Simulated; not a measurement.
**SiN (quartet): wB97M-V, B2PLYP over vertical spin and charge gaps, def2-QZVPP**

Aim: run SiN (quartet) with these functionals over vertical spin and charge gaps, and hold them against the top wave-function level at the same points.

Program: an electronic-structure code, Gaussian basis. Level of theory: def2-QZVPP, all electrons in the functionals, frozen cores in the correlation of double hybrids and RPA. These are calculated values, not measurements.

To be run: wB97M-V, B2PLYP, at charge 0, quartet; charge 0, doublet; charge 0, sextet; charge 1, triplet; charge 1, quintet.

## (1) The geometry

The geometry is a PBE0/def2-TZVP stationary point (not a proven minimum).

2 atoms, charge 0, spin multiplicity 4.

Atoms are counted from 1 here; the program's logs count them from 0.

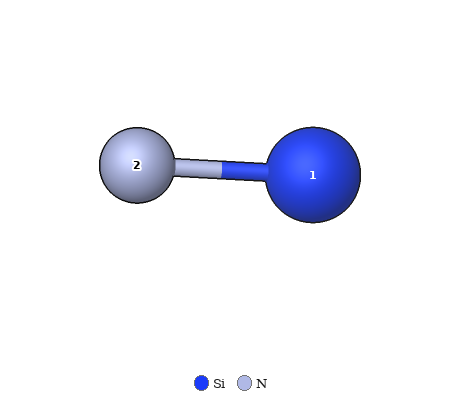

The structure; silicon blue, nitrogen light blue; atoms are numbered from 1 in the order of the file.

No dispersion term is added; wB97M-V holds VV10 nonlocal correlation.

The geometry shown and the zero of energy belong to the point charge 0, quartet. The yardstick, UCCSD(T), and other wave-function levels (R restricted, U unrestricted, valence and pair active spaces) come from earlier runs.

## (2) wB97M-V, charge 0, quartet

Contents of in.yaml:

```yaml
crystal:
  periodic: [false, false, false]
  atoms:
    - {symbol: Si, position_ang: [0.000000, 0.000000, 0.000000]}
    - {symbol: N, position_ang: [0.000000, 0.000000, 1.889128]}
basis:
  gaussian: {orbitals: "def2-QZVPP.json"}
magnetization: {spin_polarized: true, initial_magnetization: 3}
hamiltonian: {xc: {name: wB97M-V}}
output: {orbitals: {seedname: orbitals}}
```

Command:

```
$ dft run in.yaml --threads 2 --pin off --events-out ev --progress --plain --max-ram 24576MiB --backend cuda --devices 0, --max-vram 18GiB
```

Standard output:

```text
Functional definition: wB97M-V
  name "wB97M-V"
  cite "Mardirossian & Head-Gordon, J. Chem. Phys. 144, 214110 (2016) doi:10.1063/1.4952647"
  cite "Becke, J. Chem. Phys. 107, 8554 (1997) doi:10.1063/1.475007"
  cite "Vydrov & Van Voorhis, J. Chem. Phys. 133, 244103 (2010) doi:10.1063/1.3521275"
  # Of w^i u^j: cxij and so on, Table III.
  parameter omega = 0.3/bohr
  parameter cx = 0.15
  parameter cx01 = 1.007
  parameter cx10 = 0.259
  parameter css00 = 0.443
  parameter css04 = -1.437
  parameter css10 = -4.535
  parameter css20 = -3.390
  parameter css43 = 4.278
  parameter cos00 = 1.000
  parameter cos10 = 1.358
  parameter cos20 = 2.924
  parameter cos21 = -8.812
  parameter cos60 = -1.390
  parameter cos61 = 9.142
  parameter b = 6.0
  parameter c = 0.01
  gx(w, u) = 1 - cx + cx01*u + cx10*w
  gss(w, u) = css00 + css04*u^4 + css10*w + css20*w^2 + css43*w^4*u^3
  gos(w, u) = cos00 + cos10*w + (cos20 + cos21*u)*w^2 + (cos60 + cos61*u)*w^6
  exchange = spin_sum(e_x_unif_sr(omega)*gx(b97_w, b97_u_x)) + cx*exact_x_sr(omega) + exact_x_lr(omega)
  correlation = spin_sum(e_c_pw_mod_same_spin*gss(b97_w, b97_u_same))
      + integral(e_c_pw_mod_opposite_spin*gos(b97_w_opposite, b97_u_opposite)) + vv10(b, c)
524 factors; their error is unknown
105 factors; integrals over basis functions are off by at most 1.3e-4 eV
mean field evaluation 1: about -9358.1579 eV, gradient 2.2e1 eV
mean field evaluation 2: about -9355.4786 eV, gradient 3.2e1 eV
mean field evaluation 4: about -9360.8078 eV, gradient 6.7e-1 eV
mean field evaluation 8: about -9360.8263 eV, gradient 5.0e-2 eV
mean field evaluation 16: about -9360.8295 eV, gradient 2.1e-4 eV
mean field evaluation 32: about -9361.5945 eV, gradient 1.0e-1 eV
mean field -9361.59376879 eV, -344.0322254870 hartree, gradient 7.7e-6 eV, S^2 3.758793; 4 other end points of the search recorded, 0 dependent functions left out
reference -9361.59380344 eV, -344.0322267604 hartree; 12, 9 occupied and 115, 118 virtual orbitals, 524 factors
Total energy: -9361.59380344 eV, -344.0322267604 hartree
```

Wall time 7 s (1 × H100 (card shared with other runs) with 2 threads of AMD EPYC 7R13, shared host); peak host memory 0.91 GiB.

From the report: ⟨S²⟩ of the determinant 3.759 (pure quartet: 3.75).

## (3) wB97M-V, charge 0, doublet

in.yaml, as its differences from that of step 2:

```diff
@@ -7,3 +7,3 @@
   gaussian: {orbitals: "def2-QZVPP.json"}
-magnetization: {spin_polarized: true, initial_magnetization: 3}
+magnetization: {spin_polarized: true, initial_magnetization: 1}
 hamiltonian: {xc: {name: wB97M-V}}
```

The command is unchanged.

Standard output:

```text
Functional definition: wB97M-V
  name "wB97M-V"
  cite "Mardirossian & Head-Gordon, J. Chem. Phys. 144, 214110 (2016) doi:10.1063/1.4952647"
  cite "Becke, J. Chem. Phys. 107, 8554 (1997) doi:10.1063/1.475007"
  cite "Vydrov & Van Voorhis, J. Chem. Phys. 133, 244103 (2010) doi:10.1063/1.3521275"
  # Of w^i u^j: cxij and so on, Table III.
  parameter omega = 0.3/bohr
  parameter cx = 0.15
  parameter cx01 = 1.007
  parameter cx10 = 0.259
  parameter css00 = 0.443
  parameter css04 = -1.437
  parameter css10 = -4.535
  parameter css20 = -3.390
  parameter css43 = 4.278
  parameter cos00 = 1.000
  parameter cos10 = 1.358
  parameter cos20 = 2.924
  parameter cos21 = -8.812
  parameter cos60 = -1.390
  parameter cos61 = 9.142
  parameter b = 6.0
  parameter c = 0.01
  gx(w, u) = 1 - cx + cx01*u + cx10*w
  gss(w, u) = css00 + css04*u^4 + css10*w + css20*w^2 + css43*w^4*u^3
  gos(w, u) = cos00 + cos10*w + (cos20 + cos21*u)*w^2 + (cos60 + cos61*u)*w^6
  exchange = spin_sum(e_x_unif_sr(omega)*gx(b97_w, b97_u_x)) + cx*exact_x_sr(omega) + exact_x_lr(omega)
  correlation = spin_sum(e_c_pw_mod_same_spin*gss(b97_w, b97_u_same))
      + integral(e_c_pw_mod_opposite_spin*gos(b97_w_opposite, b97_u_opposite)) + vv10(b, c)
524 factors; their error is unknown
105 factors; integrals over basis functions are off by at most 1.3e-4 eV
mean field evaluation 1: about -9350.9359 eV, gradient 4.6e1 eV
mean field evaluation 2: about -9281.6722 eV, gradient 1.0e2 eV
mean field evaluation 4: about -9362.5179 eV, gradient 2.2e0 eV
mean field evaluation 8: about -9362.6184 eV, gradient 3.8e-1 eV
mean field evaluation 16: about -9362.6666 eV, gradient 1.3e-2 eV
mean field evaluation 32: about -9363.2604 eV, gradient 1.8e-1 eV
mean field -9363.26041939 eV, -344.0934737669 hartree, gradient 1.9e-6 eV, S^2 0.842708; 5 other end points of the search recorded, 0 dependent functions left out
reference -9363.26045531 eV, -344.0934750869 hartree; 11, 10 occupied and 116, 117 virtual orbitals, 524 factors
Total energy: -9363.26045531 eV, -344.0934750869 hartree
```

It took 5 s on 1 × H100 (card shared with other runs) with 2 threads of AMD EPYC 7R13, shared host; peak host memory 0.81 GiB.

From the report: ⟨S²⟩ of the determinant 0.843 (pure doublet: 0.75).

From charge 0, quartet: -160.8 kJ/mol.

## (4) wB97M-V, charge 0, sextet

in.yaml, as its differences from that of step 3:

```diff
@@ -7,3 +7,3 @@
   gaussian: {orbitals: "def2-QZVPP.json"}
-magnetization: {spin_polarized: true, initial_magnetization: 1}
+magnetization: {spin_polarized: true, initial_magnetization: 5}
 hamiltonian: {xc: {name: wB97M-V}}
```

The command is unchanged.

Standard output:

```text
Functional definition: wB97M-V
  name "wB97M-V"
  cite "Mardirossian & Head-Gordon, J. Chem. Phys. 144, 214110 (2016) doi:10.1063/1.4952647"
  cite "Becke, J. Chem. Phys. 107, 8554 (1997) doi:10.1063/1.475007"
  cite "Vydrov & Van Voorhis, J. Chem. Phys. 133, 244103 (2010) doi:10.1063/1.3521275"
  # Of w^i u^j: cxij and so on, Table III.
  parameter omega = 0.3/bohr
  parameter cx = 0.15
  parameter cx01 = 1.007
  parameter cx10 = 0.259
  parameter css00 = 0.443
  parameter css04 = -1.437
  parameter css10 = -4.535
  parameter css20 = -3.390
  parameter css43 = 4.278
  parameter cos00 = 1.000
  parameter cos10 = 1.358
  parameter cos20 = 2.924
  parameter cos21 = -8.812
  parameter cos60 = -1.390
  parameter cos61 = 9.142
  parameter b = 6.0
  parameter c = 0.01
  gx(w, u) = 1 - cx + cx01*u + cx10*w
  gss(w, u) = css00 + css04*u^4 + css10*w + css20*w^2 + css43*w^4*u^3
  gos(w, u) = cos00 + cos10*w + (cos20 + cos21*u)*w^2 + (cos60 + cos61*u)*w^6
  exchange = spin_sum(e_x_unif_sr(omega)*gx(b97_w, b97_u_x)) + cx*exact_x_sr(omega) + exact_x_lr(omega)
  correlation = spin_sum(e_c_pw_mod_same_spin*gss(b97_w, b97_u_same))
      + integral(e_c_pw_mod_opposite_spin*gos(b97_w_opposite, b97_u_opposite)) + vv10(b, c)
524 factors; their error is unknown
105 factors; integrals over basis functions are off by at most 1.3e-4 eV
mean field evaluation 1: about -9358.8820 eV, gradient 6.2e0 eV
mean field evaluation 2: about -9359.0822 eV, gradient 1.5e0 eV
mean field evaluation 4: about -9359.1262 eV, gradient 4.4e-1 eV
mean field evaluation 8: about -9359.1403 eV, gradient 3.2e-2 eV
mean field evaluation 16: about -9359.1437 eV, gradient 3.1e-5 eV
mean field -9359.14367697 eV, -343.9421862732 hartree, gradient 3.1e-5 eV, S^2 8.760070; 0 other end points of the search recorded, 0 dependent functions left out
reference -9359.14371069 eV, -343.9421875125 hartree; 13, 8 occupied and 114, 119 virtual orbitals, 524 factors
Total energy: -9359.14371069 eV, -343.9421875125 hartree
```

Wall time 3.7 s (1 × H100 (card shared with other runs) with 2 threads of AMD EPYC 7R13, shared host); peak host memory 0.8 GiB.

From the report: ⟨S²⟩ of the determinant 8.760 (pure sextet: 8.75).

From charge 0, quartet: +236.4 kJ/mol.

## (5) wB97M-V, charge 1, triplet

in.yaml, as its differences from that of step 4:

```diff
@@ -7,3 +7,4 @@
   gaussian: {orbitals: "def2-QZVPP.json"}
-magnetization: {spin_polarized: true, initial_magnetization: 5}
+total_charge: 1
+magnetization: {spin_polarized: true, initial_magnetization: 2}
 hamiltonian: {xc: {name: wB97M-V}}
```

The command is unchanged.

Standard output:

```text
Functional definition: wB97M-V
  name "wB97M-V"
  cite "Mardirossian & Head-Gordon, J. Chem. Phys. 144, 214110 (2016) doi:10.1063/1.4952647"
  cite "Becke, J. Chem. Phys. 107, 8554 (1997) doi:10.1063/1.475007"
  cite "Vydrov & Van Voorhis, J. Chem. Phys. 133, 244103 (2010) doi:10.1063/1.3521275"
  # Of w^i u^j: cxij and so on, Table III.
  parameter omega = 0.3/bohr
  parameter cx = 0.15
  parameter cx01 = 1.007
  parameter cx10 = 0.259
  parameter css00 = 0.443
  parameter css04 = -1.437
  parameter css10 = -4.535
  parameter css20 = -3.390
  parameter css43 = 4.278
  parameter cos00 = 1.000
  parameter cos10 = 1.358
  parameter cos20 = 2.924
  parameter cos21 = -8.812
  parameter cos60 = -1.390
  parameter cos61 = 9.142
  parameter b = 6.0
  parameter c = 0.01
  gx(w, u) = 1 - cx + cx01*u + cx10*w
  gss(w, u) = css00 + css04*u^4 + css10*w + css20*w^2 + css43*w^4*u^3
  gos(w, u) = cos00 + cos10*w + (cos20 + cos21*u)*w^2 + (cos60 + cos61*u)*w^6
  exchange = spin_sum(e_x_unif_sr(omega)*gx(b97_w, b97_u_x)) + cx*exact_x_sr(omega) + exact_x_lr(omega)
  correlation = spin_sum(e_c_pw_mod_same_spin*gss(b97_w, b97_u_same))
      + integral(e_c_pw_mod_opposite_spin*gos(b97_w_opposite, b97_u_opposite)) + vv10(b, c)
524 factors; their error is unknown
105 factors; integrals over basis functions are off by at most 1.3e-4 eV
mean field evaluation 1: about -9335.6288 eV, gradient 5.7e1 eV
mean field evaluation 2: about -9256.8380 eV, gradient 1.0e2 eV
mean field evaluation 4: about -9353.3727 eV, gradient 3.3e0 eV
mean field evaluation 8: about -9353.6424 eV, gradient 3.5e-1 eV
mean field evaluation 16: about -9353.6539 eV, gradient 3.2e-3 eV
mean field evaluation 32: about -9354.3024 eV, gradient 7.2e-3 eV
mean field -9354.30237606 eV, -343.7642717463 hartree, gradient 1.6e-6 eV, S^2 2.007677; 2 other end points of the search recorded, 0 dependent functions left out
reference -9354.30241305 eV, -343.7642731059 hartree; 11, 9 occupied and 116, 118 virtual orbitals, 524 factors
Total energy: -9354.30241305 eV, -343.7642731059 hartree
```

Run time: 8.5 s. Hardware: 1 × H100 (card shared with other runs) with 2 threads of AMD EPYC 7R13, shared host; peak host memory 0.81 GiB.

From the report: ⟨S²⟩ of the determinant 2.008 (pure triplet: 2.00).

From charge 0, quartet: +703.5 kJ/mol.

## (6) wB97M-V, charge 1, quintet

in.yaml, as its differences from that of step 5:

```diff
@@ -8,3 +8,3 @@
 total_charge: 1
-magnetization: {spin_polarized: true, initial_magnetization: 2}
+magnetization: {spin_polarized: true, initial_magnetization: 4}
 hamiltonian: {xc: {name: wB97M-V}}
```

Launched as before.

Standard output:

```text
Functional definition: wB97M-V
  name "wB97M-V"
  cite "Mardirossian & Head-Gordon, J. Chem. Phys. 144, 214110 (2016) doi:10.1063/1.4952647"
  cite "Becke, J. Chem. Phys. 107, 8554 (1997) doi:10.1063/1.475007"
  cite "Vydrov & Van Voorhis, J. Chem. Phys. 133, 244103 (2010) doi:10.1063/1.3521275"
  # Of w^i u^j: cxij and so on, Table III.
  parameter omega = 0.3/bohr
  parameter cx = 0.15
  parameter cx01 = 1.007
  parameter cx10 = 0.259
  parameter css00 = 0.443
  parameter css04 = -1.437
  parameter css10 = -4.535
  parameter css20 = -3.390
  parameter css43 = 4.278
  parameter cos00 = 1.000
  parameter cos10 = 1.358
  parameter cos20 = 2.924
  parameter cos21 = -8.812
  parameter cos60 = -1.390
  parameter cos61 = 9.142
  parameter b = 6.0
  parameter c = 0.01
  gx(w, u) = 1 - cx + cx01*u + cx10*w
  gss(w, u) = css00 + css04*u^4 + css10*w + css20*w^2 + css43*w^4*u^3
  gos(w, u) = cos00 + cos10*w + (cos20 + cos21*u)*w^2 + (cos60 + cos61*u)*w^6
  exchange = spin_sum(e_x_unif_sr(omega)*gx(b97_w, b97_u_x)) + cx*exact_x_sr(omega) + exact_x_lr(omega)
  correlation = spin_sum(e_c_pw_mod_same_spin*gss(b97_w, b97_u_same))
      + integral(e_c_pw_mod_opposite_spin*gos(b97_w_opposite, b97_u_opposite)) + vv10(b, c)
524 factors; their error is unknown
105 factors; integrals over basis functions are off by at most 1.3e-4 eV
mean field evaluation 1: about -9346.5357 eV, gradient 3.2e1 eV
mean field evaluation 2: about -9345.8283 eV, gradient 3.4e1 eV
mean field evaluation 4: about -9351.6295 eV, gradient 1.2e0 eV
mean field evaluation 8: about -9351.6673 eV, gradient 1.3e-1 eV
mean field evaluation 16: about -9351.6712 eV, gradient 1.5e-4 eV
mean field -9351.67119468 eV, -343.6675776142 hartree, gradient 2.1e-5 eV, S^2 6.010388; 0 other end points of the search recorded, 0 dependent functions left out
reference -9351.67123291 eV, -343.6675790191 hartree; 12, 8 occupied and 115, 119 virtual orbitals, 524 factors
Total energy: -9351.67123291 eV, -343.6675790191 hartree
```

It took 2.4 s on 1 × H100 (card shared with other runs) with 2 threads of AMD EPYC 7R13, shared host; peak host memory 0.81 GiB.

From the report: ⟨S²⟩ of the determinant 6.010 (pure quintet: 6.00).

From charge 0, quartet: +957.4 kJ/mol.

[end of part 1 of 2]
